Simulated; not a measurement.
# Geometry relaxation of CH7Si2 (charge +1)

CH7Si2, charge +1, computed with RKS PBE0-D4/def2-TZVP.

Figures and captions count atoms from 1; the log counts them from 0 in places.

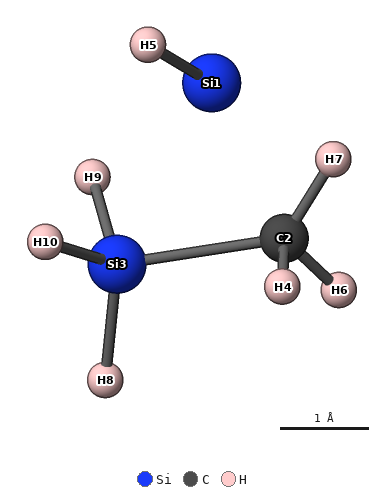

Fig. 1: The starting structure (ball-and-stick view, seen at a tilt; atoms are numbered from 1 in the order of the input). Bond lengths as drawn: C–H 1.11 to 1.13 Å, C–Si 1.94 Å and H–Si 1.49 to 1.62 Å.

## Input
```yaml
crystal:
  periodic: [false, false, false]
  atoms:
    - {symbol: Si, position_ang: [-1.212097, 0.822638, -0.339488]}
    - {symbol: C, position_ang: [0.747851, -0.176547, -0.998474]}
    - {symbol: Si, position_ang: [0.571107, -0.470610, 0.912878]}
    - {symbol: H, position_ang: [1.868757, -0.181661, -0.899001]}
    - {symbol: H, position_ang: [-0.347561, 1.852510, 0.413041]}
    - {symbol: H, position_ang: [0.463056, -1.052687, -1.610879]}
    - {symbol: H, position_ang: [0.655798, 0.761969, -1.600203]}
    - {symbol: H, position_ang: [0.605718, -1.948980, 1.104030]}
    - {symbol: H, position_ang: [-1.012689, -0.192167, 1.076000]}
    - {symbol: H, position_ang: [1.452783, 0.369717, 1.766047]}
basis:
  gaussian: {orbitals: def2-TZVP}
total_charge: 1
hamiltonian: {xc: pbe0, dispersion: d4}
relax: {f_tol: 0.005, max_steps: 200}
```

Command:
```bash
dft run in.yaml --threads 2 --pin off --events-out ev --progress --plain --max-ram 4352MiB
```

## Log
```
Functional definition: PBE0
  name "PBE0"
  cite "Adamo & Barone, J. Chem. Phys. 110, 6158 (1999) doi:10.1063/1.478522"
  cite "Perdew, Burke & Ernzerhof, Phys. Rev. Lett. 77, 3865 (1996) doi:10.1103/PhysRevLett.77.3865"
  parent pbe
  parameter a = 0.25
  parameter kappa = 0.804
  parameter beta = 0.06672455060314922
  exchange = (1 - a)*pbe_x(kappa = kappa, mu = beta*pi^2/3) + a*exact_x
  correlation = pbe_c(beta = beta)
1024 factors; their error is unknown
mean field evaluation 1: about -16880.0402 eV, gradient 6.4e1 eV
mean field evaluation 2: about -16871.1315 eV, gradient 7.8e1 eV
mean field evaluation 4: about -16889.7420 eV, gradient 3.3e0 eV
mean field evaluation 8: about -16889.7798 eV, gradient 3.5e-2 eV
mean field evaluation 16: about -16889.8406 eV, gradient 4.5e-5 eV
mean field -16889.84059771 eV, -620.6901936207 hartree, gradient 4.5e-5 eV, S^2 0.000000; 0 other end points of the search recorded, 0 dependent functions left out
the calculation of the forces begins
reference -16889.84063040 eV, -620.6901948220 hartree; 20, 20 occupied and 127, 127 virtual orbitals, 1024 factors
relax step   1: F+E_penalty+E_count = -16889.99616238 eV  Δ(F+E_penalty+E_count) = +0.000e0 eV  max|allowed force component| = 4.647e-1 eV/Å  Δτ_max = 0.0000 Å  (26 SCF iters, accepted)
these checks for a lower state are left out or cut short: starts, cluster_reference, orbital_swaps, neighbouring_geometries, increment
1024 factors; their error is unknown
mean field -16889.87177311 eV, -620.6913392955 hartree, gradient 7.8e-6 eV, S^2 0.000000; 0 other end points of the search recorded, 0 dependent functions left out
the calculation of the forces begins
reference -16889.87180569 eV, -620.6913404927 hartree; 20, 20 occupied and 127, 127 virtual orbitals, 1024 factors
relax step   2: F+E_penalty+E_count = -16890.02748299 eV  Δ(F+E_penalty+E_count) = -3.132e-2 eV  max|allowed force component| = 1.611e-1 eV/Å  Δτ_max = 0.0601 Å  (30 SCF iters, accepted)
these checks for a lower state are left out or cut short: starts, cluster_reference, orbital_swaps, neighbouring_geometries, increment
1024 factors; their error is unknown
mean field -16889.87551397 eV, -620.6914767697 hartree, gradient 7.3e-6 eV, S^2 0.000000; 0 other end points of the search recorded, 0 dependent functions left out
the calculation of the forces begins
reference -16889.87554650 eV, -620.6914779650 hartree; 20, 20 occupied and 127, 127 virtual orbitals, 1024 factors
relax step   3: F+E_penalty+E_count = -16890.03109501 eV  Δ(F+E_penalty+E_count) = -3.612e-3 eV  max|allowed force component| = 8.419e-2 eV/Å  Δτ_max = 0.0286 Å  (29 SCF iters, accepted)
these checks for a lower state are left out or cut short: starts, cluster_reference, orbital_swaps, neighbouring_geometries, increment
1024 factors; their error is unknown
mean field evaluation 32: about -16889.8148 eV, gradient 3.7e-1 eV
mean field -16889.87620847 eV, -620.6915022919 hartree, gradient 7.3e-6 eV, S^2 0.000000; 0 other end points of the search recorded, 0 dependent functions left out
the calculation of the forces begins
reference -16889.87624101 eV, -620.6915034878 hartree; 20, 20 occupied and 127, 127 virtual orbitals, 1024 factors
relax step   4: F+E_penalty+E_count = -16890.03183971 eV  Δ(F+E_penalty+E_count) = -7.447e-4 eV  max|allowed force component| = 2.044e-2 eV/Å  Δτ_max = 0.0092 Å  (30 SCF iters, accepted)
these checks for a lower state are left out or cut short: starts, cluster_reference, orbital_swaps, neighbouring_geometries, increment
1024 factors; their error is unknown
mean field -16889.87625052 eV, -620.6915038375 hartree, gradient 7.3e-6 eV, S^2 0.000000; 0 other end points of the search recorded, 0 dependent functions left out
the calculation of the forces begins
reference -16889.87628305 eV, -620.6915050328 hartree; 20, 20 occupied and 127, 127 virtual orbitals, 1024 factors
relax step   5: F+E_penalty+E_count = -16890.03179171 eV  Δ(F+E_penalty+E_count) = +4.801e-5 eV  max|allowed force component| = 3.132e-2 eV/Å  Δτ_max = 0.0083 Å  (30 SCF iters, rejected (line search))
these checks for a lower state are left out or cut short: starts, cluster_reference, orbital_swaps, neighbouring_geometries, increment
1024 factors; their error is unknown
mean field -16889.87628391 eV, -620.6915050642 hartree, gradient 1.1e-5 eV, S^2 0.000000; 0 other end points of the search recorded, 0 dependent functions left out
the calculation of the forces begins
reference -16889.87631645 eV, -620.6915062601 hartree; 20, 20 occupied and 127, 127 virtual orbitals, 1024 factors
relax step   6: F+E_penalty+E_count = -16890.03189849 eV  Δ(F+E_penalty+E_count) = -5.878e-5 eV  max|allowed force component| = 8.869e-3 eV/Å  Δτ_max = 0.0041 Å  (21 SCF iters, accepted)
these checks for a lower state are left out or cut short: starts, cluster_reference, orbital_swaps, neighbouring_geometries, increment
1024 factors; their error is unknown
mean field -16889.87631462 eV, -620.6915061930 hartree, gradient 1.0e-5 eV, S^2 0.000000; 0 other end points of the search recorded, 0 dependent functions left out
the calculation of the forces begins
reference -16889.87634716 eV, -620.6915073888 hartree; 20, 20 occupied and 127, 127 virtual orbitals, 1024 factors
relax step   7: F+E_penalty+E_count = -16890.03192309 eV  Δ(F+E_penalty+E_count) = -2.460e-5 eV  max|allowed force component| = 4.190e-3 eV/Å  Δτ_max = 0.0050 Å  (21 SCF iters, accepted)
1024 factors; their error is unknown
mean field evaluation 64: about -16889.8150 eV, gradient 4.5e-1 eV
```

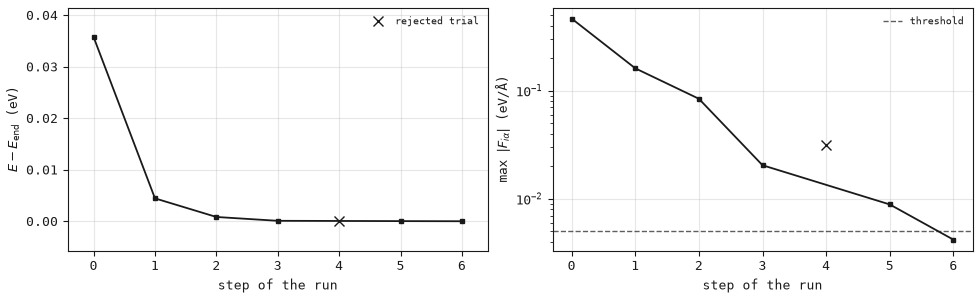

Fig. 2: Progress of the relaxation, step by step (the first geometry is step 0 here and step 1 in the log).

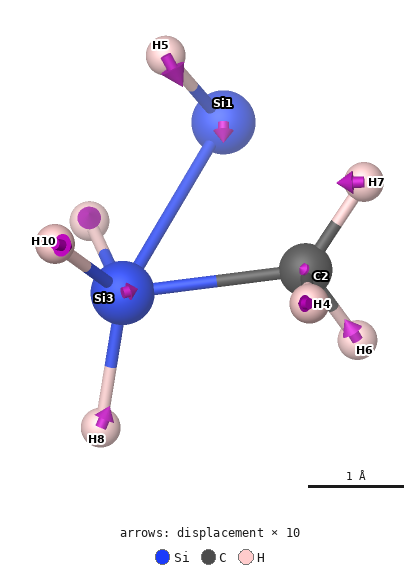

Fig. 3: The starting structure with the displacements as pink arrows, magnified 10 times (ball-and-stick view, seen at a tilt). The two geometries are laid on each other by the best rigid fit. Over 6 geometry steps the energy falls by 0.036 eV. Largest force component: 0.46 eV/Å at the start, 0.0042 eV/Å at the end. The line search rejected the trial step at point 4 (counted from 0) and went back. The atom that moves furthest after the best rigid fit is H5 (0.038 Å). Largest moves by element: H 0.038 Å, Si 0.023 Å, C 0.008 Å. Among the contacts that change: Si1–Si3 2.534 → 2.502 Å, Si3–H9 1.616 → 1.592 Å, C2–Si3 1.942 → 1.919 Å, Si1–H5 1.541 → 1.519 Å. (Atoms are counted from 1 in the order of the input.)

```
mean field -16889.87631462 eV, -620.6915061930 hartree, gradient 1.2e-5 eV, S^2 0.000000; 1 other end points of the search recorded, 0 dependent functions left out
the calculation of the forces begins
reference -16889.87634716 eV, -620.6915073888 hartree; 20, 20 occupied and 127, 127 virtual orbitals, 1024 factors
Total energy: -16890.03195563 eV, -620.6972258945 hartree
Atom 0 at    -1.199910     0.803615    -0.338596 Å, force    -0.001829     0.001748    -0.004190 eV/Å
Atom 1 at     0.750770    -0.173023    -0.991531 Å, force    -0.000574    -0.001195    -0.001712 eV/Å
Atom 2 at     0.566755    -0.467681     0.896073 Å, force    -0.001861     0.002399    -0.000297 eV/Å
Atom 3 at     1.856453    -0.185497    -0.888647 Å, force     0.000905    -0.001547    -0.000319 eV/Å
Atom 4 at    -0.340778     1.819535     0.394511 Å, force    -0.000534     0.000136     0.001508 eV/Å
Atom 5 at     0.461057    -1.029962    -1.596807 Å, force     0.001410    -0.000334    -0.000252 eV/Å
Atom 6 at     0.650256     0.759277    -1.571162 Å, force    -0.000651     0.001001     0.002190 eV/Å
Atom 7 at     0.600854    -1.926599     1.094508 Å, force     0.000173    -0.000515     0.000465 eV/Å
Atom 8 at    -0.987518    -0.175066     1.080362 Å, force     0.002740    -0.001022     0.002882 eV/Å
Atom 9 at     1.434784     0.359583     1.745241 Å, force     0.000221    -0.000671    -0.000276 eV/Å
Dipole moment:     0.186028    -0.022940    -0.054400 e Å
```

## Trajectory as extended XYZ (Å, eV, eV/Å), 7 frames, from step=1 to step=7
```
10
Properties=species:S:1:pos:R:3:forces:R:3 step=1 energy=-16889.99616
Si   -1.2121    0.8226   -0.3395    0.3246   0.0282   0.2289
C     0.7479   -0.1765   -0.9985    0.2642  -0.0367  -0.2564
Si    0.5711   -0.4706    0.9129   -0.1149   0.0008  -0.2093
H     1.8688   -0.1817   -0.8990   -0.4242  -0.0198  -0.0093
H    -0.3476    1.8525    0.4130   -0.1455  -0.2543  -0.1476
H     0.4631   -1.0527   -1.6109    0.1075   0.4647   0.3470
H     0.6558    0.7620   -1.6002   -0.0265  -0.3898   0.3032
H     0.6057   -1.9490    1.1040    0.0040   0.3374  -0.0246
H    -1.0127   -0.1922    1.0760    0.2214   0.0585  -0.0525
H     1.4528    0.3697    1.7660   -0.2105  -0.1888  -0.1793
10
Properties=species:S:1:pos:R:3:forces:R:3 step=2 energy=-16890.02748
Si   -1.2041    0.8022   -0.3444    0.1423   0.0448   0.1052
C     0.7524   -0.1696   -0.9950    0.0331  -0.0617  -0.0653
Si    0.5647   -0.4642    0.9019   -0.0382   0.0332  -0.0876
H     1.8634   -0.1831   -0.8983   -0.1611  -0.0120   0.0080
H    -0.3241    1.7981    0.4031   -0.0889   0.0068  -0.0483
H     0.4544   -1.0308   -1.5989    0.0772   0.1227   0.0771
H     0.6502    0.7652   -1.5799    0.0010  -0.1267   0.0974
H     0.6020   -1.9273    1.1011    0.0029   0.0767  -0.0108
H    -0.9990   -0.1747    1.0814    0.0797  -0.0357  -0.0346
H     1.4328    0.3683    1.7530   -0.0479  -0.0482  -0.0411
10
Properties=species:S:1:pos:R:3:forces:R:3 step=3 energy=-16890.03109
Si   -1.1929    0.8113   -0.3358   -0.0676  -0.0147  -0.0376
C     0.7508   -0.1770   -0.9947   -0.0036   0.0410   0.0842
Si    0.5641   -0.4670    0.8953    0.0302  -0.0147  -0.0154
H     1.8552   -0.1842   -0.8909    0.0331   0.0082   0.0046
H    -0.3367    1.8237    0.4044    0.0287  -0.0169  -0.0010
H     0.4664   -1.0351   -1.5987   -0.0379  -0.0262  -0.0139
H     0.6436    0.7541   -1.5732    0.0113   0.0245  -0.0334
H     0.6052   -1.9242    1.0952   -0.0086  -0.0263   0.0032
H    -0.9898   -0.1796    1.0770   -0.0092   0.0132  -0.0019
H     1.4269    0.3623    1.7454    0.0237   0.0119   0.0113
10
Properties=species:S:1:pos:R:3:forces:R:3 step=4 energy=-16890.03184
Si   -1.1974    0.8076   -0.3394   -0.0031  -0.0074   0.0041
C     0.7505   -0.1737   -0.9926   -0.0086   0.0039   0.0204
Si    0.5654   -0.4663    0.8965    0.0033   0.0014  -0.0158
H     1.8559   -0.1850   -0.8900    0.0055  -0.0003  -0.0022
H    -0.3345    1.8159    0.3999   -0.0023   0.0035  -0.0011
H     0.4601   -1.0314   -1.5962    0.0016  -0.0020  -0.0036
H     0.6474    0.7581   -1.5728    0.0064  -0.0009  -0.0033
H     0.6044   -1.9250    1.0959   -0.0037  -0.0026  -0.0008
H    -0.9901   -0.1788    1.0764   -0.0015   0.0042   0.0016
H     1.4310    0.3627    1.7462    0.0025   0.0001   0.0006
10
Properties=species:S:1:pos:R:3:forces:R:3 step=5 energy=-16890.03179 accepted=F
Si   -1.1977    0.8030   -0.3383   -0.0151   0.0091  -0.0148
C     0.7505   -0.1732   -0.9921   -0.0059  -0.0031   0.0231
Si    0.5678   -0.4697    0.8969   -0.0178   0.0313  -0.0193
H     1.8558   -0.1839   -0.8893    0.0114  -0.0011  -0.0043
H    -0.3385    1.8192    0.3934    0.0013   0.0033   0.0047
H     0.4609   -1.0300   -1.5973    0.0030  -0.0048  -0.0039
H     0.6474    0.7595   -1.5708    0.0063  -0.0019   0.0004
H     0.6015   -1.9282    1.0950    0.0006  -0.0073   0.0015
H    -0.9867   -0.1731    1.0793    0.0089  -0.0174   0.0156
H     1.4318    0.3606    1.7472    0.0075  -0.0080  -0.0029
10
Properties=species:S:1:pos:R:3:forces:R:3 step=6 energy=-16890.03190
Si   -1.1985    0.8055   -0.3389   -0.0027  -0.0014  -0.0004
C     0.7507   -0.1733   -0.9922   -0.0051   0.0012   0.0089
Si    0.5662   -0.4670    0.8963   -0.0009   0.0043  -0.0085
H     1.8563   -0.1852   -0.8895    0.0026  -0.0017  -0.0006
H    -0.3377    1.8174    0.3978   -0.0012   0.0026  -0.0011
H     0.4605   -1.0308   -1.5965    0.0025   0.0000  -0.0013
H     0.6490    0.7586   -1.5724    0.0021  -0.0010   0.0011
H     0.6026   -1.9259    1.0952   -0.0014  -0.0009   0.0000
H    -0.9889   -0.1766    1.0783    0.0028  -0.0012   0.0023
H     1.4327    0.3615    1.7458    0.0013  -0.0019  -0.0004
10
Properties=species:S:1:pos:R:3:forces:R:3 step=7 energy=-16890.03192
Si   -1.1999    0.8036   -0.3386   -0.0018   0.0017  -0.0042
C     0.7508   -0.1730   -0.9915   -0.0006  -0.0012  -0.0017
Si    0.5668   -0.4677    0.8961   -0.0019   0.0024  -0.0003
H     1.8565   -0.1855   -0.8886    0.0009  -0.0015  -0.0003
H    -0.3408    1.8195    0.3945   -0.0005   0.0001   0.0015
H     0.4611   -1.0300   -1.5968    0.0014  -0.0003  -0.0003
H     0.6503    0.7593   -1.5712   -0.0007   0.0010   0.0022
H     0.6009   -1.9266    1.0945    0.0002  -0.0005   0.0005
H    -0.9875   -0.1751    1.0804    0.0027  -0.0010   0.0029
H     1.4348    0.3596    1.7452    0.0002  -0.0007  -0.0003
```

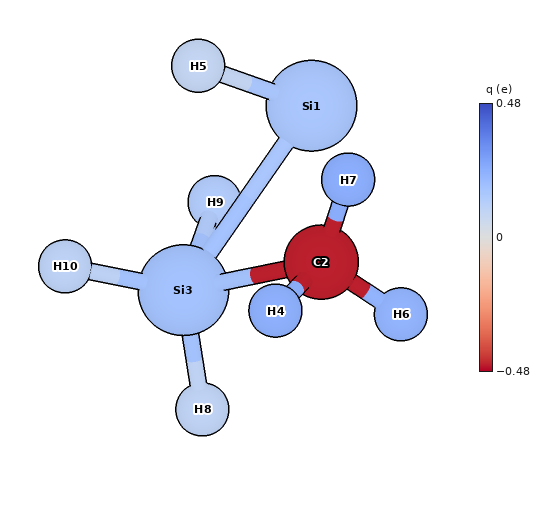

Fig. 4: Mulliken charges, as the colour of each atom (ball-and-stick view, seen at a tilt; atoms are numbered from 1 in the order of the input). By element: Si +0.16 to +0.17, C −0.45 and H +0.08 to +0.24 e.

## Key numbers

| quantity | value |
| --- | --- |
| outcome | converged |
| total energy | −16890.0320 eV |
| mean-field energy | −16889.8763 eV |
| dispersion energy | −0.1556 eV |
| SCF solution under orbital rotations | stable |
| largest force (length of the vector) at the end | 0.005 eV/Å |
| hardware | 2 threads of Arm Neoverse V2, 23 GiB of memory available, shared host |
| wall time | 21 s (CPU time 39 s) |
| peak memory | 0.29 GiB |
